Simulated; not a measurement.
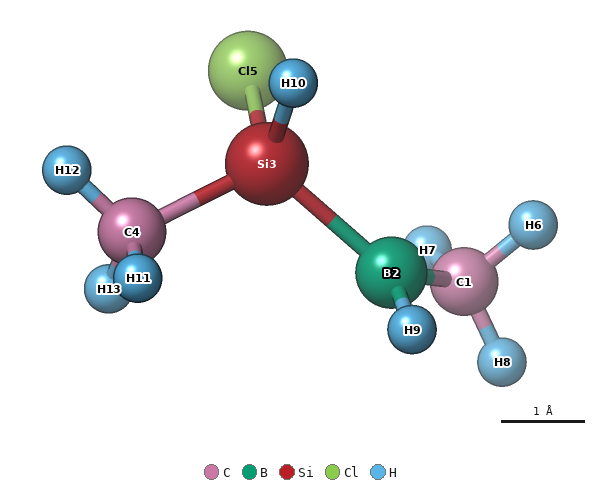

Fig. 1: The starting structure (ball-and-stick view, seen at a tilt; atoms are numbered from 1 in the order of the input).

## Run report: C2H8BClSi, molecular dynamics (part 1 of 2)

System: C2H8BClSi, SMILES CB[SiH](C)Cl.
Method: RKS r2SCAN-d3bjatm/6-31G*.

The geometry comes from this level: PBE0-D4/def2-TZVP. Figures and captions count atoms from 1; the log counts them from 0 in places.

Log
```
Functional definition: r2SCAN
  name "r2SCAN"
  cite "Furness, Kaplan, Ning, Perdew & Sun, J. Phys. Chem. Lett. 11, 8208 (2020) doi:10.1021/acs.jpclett.0c02405"
  cite "Furness, Kaplan, Ning, Perdew & Sun, J. Phys. Chem. Lett. 11, 9248 (2020) doi:10.1021/acs.jpclett.0c03077"
  parent r2scan
  parameter k0 = 0.174
  parameter k1 = 0.065
  parameter a1 = 4.9479
  exchange = r2scan_x(k0 = k0, k1 = k1, a1 = a1)
  correlation = r2scan_c
1264 factors; their error is unknown
mean field evaluation 1: about -23269.7635 eV, gradient 5.8e1 eV
mean field evaluation 2: about -23264.5723 eV, gradient 7.0e1 eV
mean field evaluation 4: about -23277.8339 eV, gradient 2.5e0 eV
mean field evaluation 8: about -23277.8517 eV, gradient 4.8e-2 eV
mean field evaluation 16: about -23277.7567 eV, gradient 8.5e-5 eV
mean field -23277.75672707 eV, -855.4417814897 hartree, gradient 2.2e-5 eV, S^2 0.000000; 0 other end points of the search recorded, 0 dependent functions left out
the calculation of the forces begins
reference -23277.75673617 eV, -855.4417818239 hartree; 28, 28 occupied and 71, 71 virtual orbitals, 1264 factors
md step     0: t =     0.00 fs  T =  1384.6 K  F+E_penalty+E_count = -23277.84469586 eV  E_kin = 2.326680 eV  (28 SCF iters)
these checks for a lower state are left out or cut short: starts, cluster_reference, orbital_swaps, neighbouring_geometries, increment
1264 factors; their error is unknown
mean field -23277.68653230 eV, -855.4392018794 hartree, gradient 1.1e-5 eV, S^2 0.000000; 0 other end points of the search recorded, 0 dependent functions left out
the calculation of the forces begins
reference -23277.68654137 eV, -855.4392022129 hartree; 28, 28 occupied and 71, 71 virtual orbitals, 1264 factors
md step     1: t =     0.50 fs  T =  1360.9 K  F+E_penalty+E_count = -23277.77458227 eV  E_kin = 2.286784 eV  (29 SCF iters)
[... from here on the SCF iterations and repeated set-up lines of each step are left out, up to the last step ...]
md step     2: t =     1.00 fs  T =  1160.7 K  F+E_penalty+E_count = -23277.58115818 eV  E_kin = 1.950421 eV  (29 SCF iters)
md step     3: t =     1.50 fs  T =   999.1 K  F+E_penalty+E_count = -23277.33771816 eV  E_kin = 1.678911 eV  (29 SCF iters)
md step     4: t =     2.00 fs  T =   887.5 K  F+E_penalty+E_count = -23277.13527841 eV  E_kin = 1.491282 eV  (30 SCF iters)
md step     5: t =     2.50 fs  T =   853.8 K  F+E_penalty+E_count = -23277.02714126 eV  E_kin = 1.434741 eV  (30 SCF iters)
md step     6: t =     3.00 fs  T =   918.2 K  F+E_penalty+E_count = -23277.01672935 eV  E_kin = 1.542893 eV  (30 SCF iters)
md step     7: t =     3.50 fs  T =   993.5 K  F+E_penalty+E_count = -23277.06960107 eV  E_kin = 1.669527 eV  (30 SCF iters)
md step     8: t =     4.00 fs  T =   995.9 K  F+E_penalty+E_count = -23277.12788268 eV  E_kin = 1.673442 eV  (29 SCF iters)
md step     9: t =     4.50 fs  T =  1034.5 K  F+E_penalty+E_count = -23277.15177621 eV  E_kin = 1.738306 eV  (30 SCF iters)
md step    10: t =     5.00 fs  T =   979.9 K  F+E_penalty+E_count = -23277.12900981 eV  E_kin = 1.646630 eV  (29 SCF iters)
md step    11: t =     5.50 fs  T =   961.2 K  F+E_penalty+E_count = -23277.06815754 eV  E_kin = 1.615265 eV  (29 SCF iters)
md step    12: t =     6.00 fs  T =   900.0 K  F+E_penalty+E_count = -23276.97516466 eV  E_kin = 1.512323 eV  (30 SCF iters)
md step    13: t =     6.50 fs  T =   811.3 K  F+E_penalty+E_count = -23276.86573725 eV  E_kin = 1.363273 eV  (29 SCF iters)
md step    14: t =     7.00 fs  T =   769.8 K  F+E_penalty+E_count = -23276.76160589 eV  E_kin = 1.293546 eV  (29 SCF iters)
md step    15: t =     7.50 fs  T =   796.7 K  F+E_penalty+E_count = -23276.67907466 eV  E_kin = 1.338729 eV  (29 SCF iters)
md step    16: t =     8.00 fs  T =   670.9 K  F+E_penalty+E_count = -23276.63235039 eV  E_kin = 1.127317 eV  (29 SCF iters)
md step    17: t =     8.50 fs  T =   691.6 K  F+E_penalty+E_count = -23276.63661349 eV  E_kin = 1.162071 eV  (30 SCF iters)
md step    18: t =     9.00 fs  T =   803.2 K  F+E_penalty+E_count = -23276.70347701 eV  E_kin = 1.349724 eV  (29 SCF iters)
md step    19: t =     9.50 fs  T =   952.5 K  F+E_penalty+E_count = -23276.82377774 eV  E_kin = 1.600570 eV  (29 SCF iters)
md step    20: t =    10.00 fs  T =  1031.2 K  F+E_penalty+E_count = -23276.95912054 eV  E_kin = 1.732816 eV  (30 SCF iters)
md step    21: t =    10.50 fs  T =   986.8 K  F+E_penalty+E_count = -23277.05964437 eV  E_kin = 1.658272 eV  (29 SCF iters)
md step    22: t =    11.00 fs  T =   974.2 K  F+E_penalty+E_count = -23277.09063678 eV  E_kin = 1.636963 eV  (30 SCF iters)
md step    23: t =    11.50 fs  T =   942.0 K  F+E_penalty+E_count = -23277.04482477 eV  E_kin = 1.582886 eV  (30 SCF iters)
md step    24: t =    12.00 fs  T =   938.3 K  F+E_penalty+E_count = -23276.94107232 eV  E_kin = 1.576664 eV  (29 SCF iters)
md step    25: t =    12.50 fs  T =   859.4 K  F+E_penalty+E_count = -23276.81184461 eV  E_kin = 1.444155 eV  (30 SCF iters)
md step    26: t =    13.00 fs  T =   755.6 K  F+E_penalty+E_count = -23276.70301515 eV  E_kin = 1.269621 eV  (30 SCF iters)
md step    27: t =    13.50 fs  T =   745.3 K  F+E_penalty+E_count = -23276.64805066 eV  E_kin = 1.252444 eV  (30 SCF iters)
md step    28: t =    14.00 fs  T =   727.3 K  F+E_penalty+E_count = -23276.65835092 eV  E_kin = 1.222063 eV  (30 SCF iters)
md step    29: t =    14.50 fs  T =   772.1 K  F+E_penalty+E_count = -23276.70887442 eV  E_kin = 1.297341 eV  (30 SCF iters)
md step    30: t =    15.00 fs  T =   703.7 K  F+E_penalty+E_count = -23276.75747254 eV  E_kin = 1.182421 eV  (30 SCF iters)
md step    31: t =    15.50 fs  T =   753.3 K  F+E_penalty+E_count = -23276.78175920 eV  E_kin = 1.265831 eV  (30 SCF iters)
md step    32: t =    16.00 fs  T =   776.8 K  F+E_penalty+E_count = -23276.77522521 eV  E_kin = 1.305309 eV  (30 SCF iters)
md step    33: t =    16.50 fs  T =   785.3 K  F+E_penalty+E_count = -23276.74755777 eV  E_kin = 1.319627 eV  (30 SCF iters, 3 dispersion substeps)
md step    34: t =    17.00 fs  T =   775.4 K  F+E_penalty+E_count = -23276.70625318 eV  E_kin = 1.303017 eV  (30 SCF iters, 3 dispersion substeps)
md step    35: t =    17.50 fs  T =   823.8 K  F+E_penalty+E_count = -23276.66160478 eV  E_kin = 1.384259 eV  (30 SCF iters, 3 dispersion substeps)
md step    36: t =    18.00 fs  T =   814.6 K  F+E_penalty+E_count = -23276.62554300 eV  E_kin = 1.368844 eV  (30 SCF iters, 3 dispersion substeps)
md step    37: t =    18.50 fs  T =   782.1 K  F+E_penalty+E_count = -23276.60581299 eV  E_kin = 1.314273 eV  (30 SCF iters, 3 dispersion substeps)
md step    38: t =    19.00 fs  T =   830.9 K  F+E_penalty+E_count = -23276.60537084 eV  E_kin = 1.396307 eV  (30 SCF iters, 3 dispersion substeps)
md step    39: t =    19.50 fs  T =   809.8 K  F+E_penalty+E_count = -23276.61759731 eV  E_kin = 1.360726 eV  (30 SCF iters, 3 dispersion substeps)
md step    40: t =    20.00 fs  T =   778.3 K  F+E_penalty+E_count = -23276.64108201 eV  E_kin = 1.307892 eV  (30 SCF iters, 3 dispersion substeps)
md step    41: t =    20.50 fs  T =   848.7 K  F+E_penalty+E_count = -23276.67162761 eV  E_kin = 1.426140 eV  (30 SCF iters, 3 dispersion substeps)
md step    42: t =    21.00 fs  T =   851.0 K  F+E_penalty+E_count = -23276.70488938 eV  E_kin = 1.429983 eV  (29 SCF iters, 3 dispersion substeps)
md step    43: t =    21.50 fs  T =   892.8 K  F+E_penalty+E_count = -23276.74114120 eV  E_kin = 1.500185 eV  (30 SCF iters, 3 dispersion substeps)
md step    44: t =    22.00 fs  T =   986.9 K  F+E_penalty+E_count = -23276.75595653 eV  E_kin = 1.658331 eV  (29 SCF iters, 3 dispersion substeps)
md step    45: t =    22.50 fs  T =   945.5 K  F+E_penalty+E_count = -23276.74421937 eV  E_kin = 1.588723 eV  (30 SCF iters, 3 dispersion substeps)
md step    46: t =    23.00 fs  T =   885.2 K  F+E_penalty+E_count = -23276.71748151 eV  E_kin = 1.487535 eV  (30 SCF iters, 3 dispersion substeps)
md step    47: t =    23.50 fs  T =   866.3 K  F+E_penalty+E_count = -23276.69123235 eV  E_kin = 1.455680 eV  (30 SCF iters, 3 dispersion substeps)
md step    48: t =    24.00 fs  T =   872.8 K  F+E_penalty+E_count = -23276.67891791 eV  E_kin = 1.466655 eV  (30 SCF iters, 3 dispersion substeps)
md step    49: t =    24.50 fs  T =   858.7 K  F+E_penalty+E_count = -23276.66563755 eV  E_kin = 1.442889 eV  (30 SCF iters, 3 dispersion substeps)
these checks for a lower state are left out or cut short: starts, cluster_reference, orbital_swaps, neighbouring_geometries, increment
1264 factors; their error is unknown
mean field -23276.55218963 eV, -855.3975155551 hartree, gradient 1.4e-5 eV, S^2 0.000000; 0 other end points of the search recorded, 0 dependent functions left out
the calculation of the forces begins
reference -23276.55219880 eV, -855.3975158921 hartree; 28, 28 occupied and 71, 71 virtual orbitals, 1264 factors
1264 factors; their error is unknown
mean field evaluation 416: about -23276.6454 eV, gradient 1.8e-1 eV
mean field -23276.55218963 eV, -855.3975155551 hartree, gradient 1.7e-5 eV, S^2 0.000000; 1 other end points of the search recorded, 0 dependent functions left out
the calculation of the forces begins
reference -23276.55219880 eV, -855.3975158921 hartree; 28, 28 occupied and 71, 71 virtual orbitals, 1264 factors
md step    50: t =    25.00 fs  T =   877.6 K  F+E_penalty+E_count = -23276.64212252 eV  E_kin = 1.474698 eV  (28 SCF iters, 3 dispersion substeps)
```

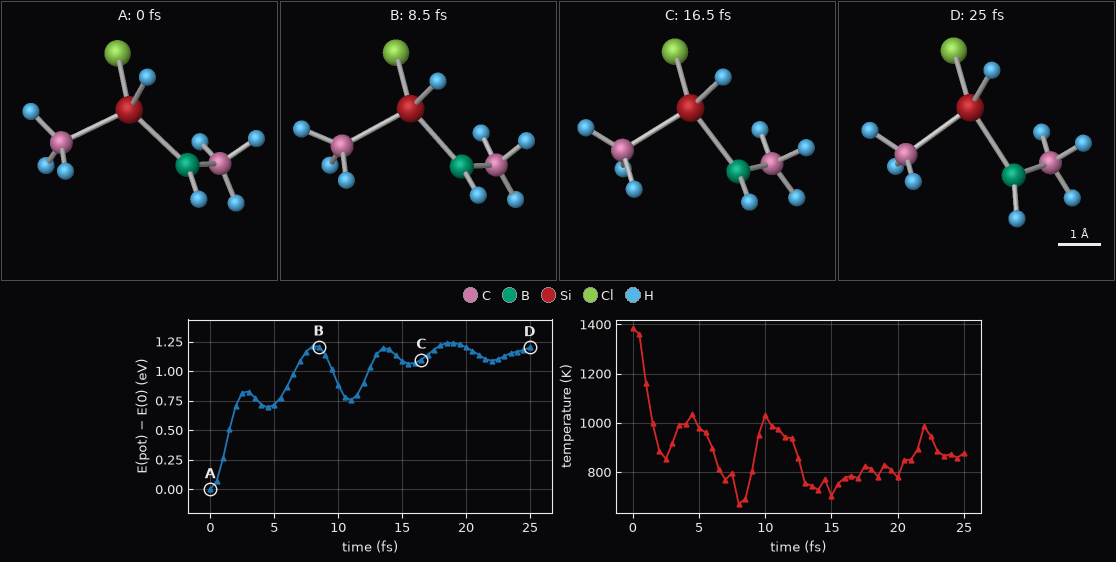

Fig. 2: Frames of the molecular dynamics (ball-and-stick, seen at a tilt) above the curves, on which the letters mark them. The trajectory kept here has 51 frames over 25 fs. The temperature starts at 1385 K, ranges from 671 to 1385 K and averages 822 K over the second half. The potential energy ends 1.203 eV above its first value. After an unweighted best fit of the last frame on the first, the root-mean-square displacement is 0.33 Å.

```
Total energy: -23276.64213169 eV, -855.4008208648 hartree
Atom 0 at    -1.710263     0.577607    -1.063475 Å, force    -0.053069    -0.336124    -0.565305 eV/Å
Atom 1 at    -0.727094    -0.581824    -0.513411 Å, force    -0.629063     2.190534    -1.184683 eV/Å
Atom 2 at     1.112000     0.190095    -0.156943 Å, force    -0.646235     0.240675     1.099417 eV/Å
Atom 3 at     1.116687    -0.746941     1.545275 Å, force     2.782496     3.215091    -0.833160 eV/Å
Atom 4 at     1.109573     2.372765     0.272795 Å, force    -0.063603    -1.623886    -0.344091 eV/Å
Atom 5 at    -1.266284     0.398175    -2.125887 Å, force    -0.455547     0.502226     0.932238 eV/Å
Atom 6 at    -1.678254     1.712849    -0.844260 Å, force     0.589560    -1.909945    -0.211397 eV/Å
Atom 7 at    -2.769417     0.304492    -1.181114 Å, force     0.012020    -0.011107     0.151966 eV/Å
Atom 8 at    -1.062423    -1.753046    -0.450167 Å, force     0.212914     0.508169    -0.054899 eV/Å
Atom 9 at     2.180384     0.055710    -1.194442 Å, force     0.088811    -0.149838     0.334084 eV/Å
Atom 10 at     1.106877    -1.762971     1.356181 Å, force    -0.840793    -2.345573    -0.069679 eV/Å
Atom 11 at     2.026647    -0.537947     2.105067 Å, force     0.522584    -0.037806     0.148813 eV/Å
Atom 12 at     0.395440    -0.233434     2.130415 Å, force    -1.520074    -0.242416     0.596697 eV/Å
Dipole moment:    -0.129062    -0.516657    -0.101277 e Å
```

Trajectory as extended XYZ (Å, eV, eV/Å), 16 of the 51 frames kept, from step=0 to step=50
```
13
Properties=species:S:1:pos:R:3:forces:R:3 step=0 time_fs=0.0 energy=-23277.84470 temperature=1384.6
C    -1.9689    0.5205   -1.0182   -0.0013   0.0030  -0.0188
B    -0.7881   -0.4348   -0.7306    0.1133  -0.0840   0.0564
Si    1.0127    0.1703   -0.0581   -0.0855  -0.1481  -0.2030
C     1.5019   -0.6545    1.5467    0.0142  -0.0087   0.0096
Cl    1.0212    2.2284    0.2477    0.0119   0.3055   0.0487
H    -1.8247    0.7666   -2.0870   -0.0014   0.0383  -0.1027
H    -1.9414    1.4751   -0.4900   -0.0181   0.1396   0.0626
H    -2.9602    0.0672   -0.9536   -0.1435  -0.0491   0.0079
H    -0.9041   -1.6067   -0.9755   -0.0145  -0.0775  -0.0257
H     2.0609   -0.0887   -1.0867    0.0598  -0.0188  -0.0358
H     1.5588   -1.7376    1.4085    0.0135  -0.1399   0.0056
H     2.4782   -0.2954    1.8784    0.1254   0.0282   0.0737
H     0.7740   -0.4449    2.3331   -0.0738   0.0115   0.1215
13
Properties=species:S:1:pos:R:3:forces:R:3 step=3 time_fs=1.5 energy=-23277.33772 temperature=999.1
C    -1.9643    0.5013   -1.0218    1.5897   2.5303  -0.5671
B    -0.7766   -0.4347   -0.7107   -0.4447  -0.8801  -0.4630
Si    1.0079    0.1779   -0.0670    0.8663  -0.3863  -0.2438
C     1.4766   -0.6637    1.5563    3.5416   2.3135  -2.0519
Cl    1.0239    2.2307    0.2514   -0.0006   0.3154   0.0211
H    -1.7315    0.7421   -2.1428   -0.4560  -0.4423   1.3495
H    -1.8493    1.5411   -0.5296   -0.4419  -1.4538  -0.6118
H    -2.9651    0.1259   -0.9479   -0.7164  -0.2919  -0.0884
H    -0.9117   -1.6247   -1.0076    0.1692   0.4926   0.2724
H     2.0609   -0.1017   -1.1425   -0.3801   0.1240   0.4258
H     1.5532   -1.6744    1.4310   -0.1096  -3.1256  -0.3367
H     2.4641   -0.3514    1.9914   -0.5685   0.0579  -0.6681
H     0.8090   -0.4102    2.2559   -3.0489   0.7462   2.9619
13
Properties=species:S:1:pos:R:3:forces:R:3 step=7 time_fs=3.5 energy=-23277.06960 temperature=993.5
C    -1.9461    0.4832   -1.0275    1.8468   3.5763  -0.6286
B    -0.7581   -0.4341   -0.6850   -1.0817  -1.5009  -0.9798
Si    1.0075    0.1869   -0.0802    1.5400  -0.5626   0.0608
C     1.4513   -0.6736    1.5614    3.0567   2.0500  -0.6793
Cl    1.0303    2.2372    0.2568    0.0116   0.2469  -0.0321
H    -1.6162    0.6942   -2.1671   -0.8944  -0.6252   1.7991
H    -1.7563    1.5795   -0.5910   -0.8020  -2.1070  -0.6865
H    -2.9928    0.2021   -0.9445   -0.0677  -0.2258  -0.3043
H    -0.9102   -1.6299   -1.0410    0.3437   0.7973   0.5622
H     2.0429   -0.1291   -1.1837   -0.4861   0.2592   0.5878
H     1.5413   -1.7025    1.4461   -0.5580  -2.2812  -0.1541
H     2.4190   -0.4210    2.1131   -0.6798   0.2436  -1.2712
H     0.7674   -0.3364    2.2555   -2.2292   0.1292   1.7259
13
Properties=species:S:1:pos:R:3:forces:R:3 step=10 time_fs=5.0 energy=-23277.12901 temperature=979.9
C    -1.9240    0.4730   -1.0333    0.4106   3.1237  -0.3547
B    -0.7483   -0.4330   -0.6689   -1.1530  -1.6396  -1.0649
Si    1.0111    0.1908   -0.0900    1.4811  -0.5255   0.4597
C     1.4349   -0.6783    1.5582    0.5765   0.4943   1.3987
Cl    1.0345    2.2432    0.2622    0.0421   0.1465  -0.0759
H    -1.5513    0.6497   -2.1408   -0.9473  -0.5981   1.2354
H    -1.7034    1.5497   -0.6493   -0.8699  -1.4881  -0.2816
H    -3.0298    0.2447   -0.9532    1.3398  -0.0613  -0.4552
H    -0.8944   -1.6099   -1.0525    0.3622   0.5478   0.6154
H     2.0015   -0.1405   -1.2064   -0.2412   0.2720   0.4601
H     1.5036   -1.7822    1.4535   -0.8322   0.4028   0.0964
H     2.3554   -0.4695    2.1774   -0.2020   0.3991  -1.2954
H     0.6823   -0.2833    2.3038    0.0333  -1.0735  -0.7379
```

Timing: the run behind this (13 atoms in its input) took 39 s (wall time) on 4 threads of AMD EPYC 9R45. Command: `dft run in.yaml --threads 4 --pin off --events-out ev --progress --plain --max-ram 10444MiB`. The host was shared, and the program was a development build.
